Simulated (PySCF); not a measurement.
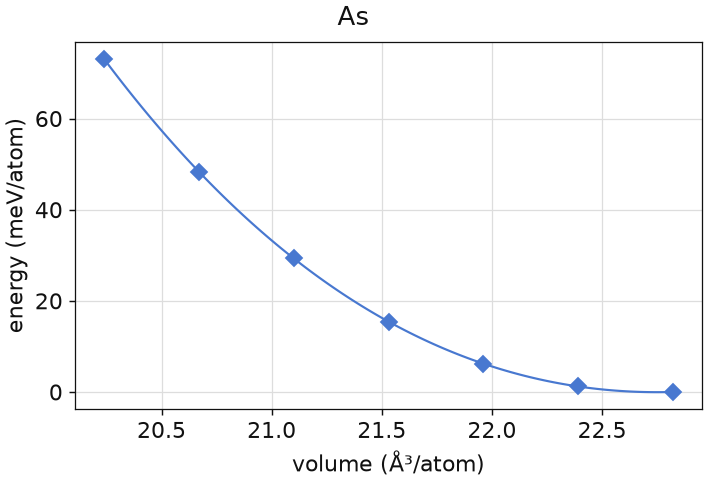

The figure shows the energy against volume for As, space group R-3m (No. 166).

Structure:
```xyz
2
Lattice="1.8808 1.0859 3.5141 -1.8808 1.0859 3.5141 0.0000 -2.1718 3.5141" Properties=species:S:1:pos:R:3 pbc="T T T"
As    0.0000    0.0000    2.3825
As    0.0000    0.0000    8.1597
```

How it was computed, with PySCF 2.14.0: periodic DFT in Gaussian orbitals, no spin polarisation; energies at scaled volumes of the given cell, shape and fractions fixed, counted from the fit's minimum, third-order Birch-Murnaghan fit. Level: PBE.

k mesh 7×7×7; occupations Fermi–Dirac; smearing width 0.05 eV; potentials DZVP MOLOPT SR/GTH PBE; density cutoff 50 Ha; program settings basis As DZVP-MOLOPT-SR-GTH-q5.

How stiff is the solid, and where is its volume at rest?

A third-order Birch–Murnaghan fit gives V0 = 22.75 Å³/atom, B0 = 68.8 GPa and B′ = 4.3.

Caveats: the fit and the printed pressures don't fully agree, or the minimum lies near the end of the range; shape and atomic fractions are frozen while scaling, which makes layered, chain and framework solids too stiff.

Timing: a run of the PySCF calculation behind this (2 atoms in its input) took 10 min of wall time on 4 threads of Intel Xeon at 2.5 GHz (Skylake/Cascade Lake). The host was shared with other jobs, which can slow a run.
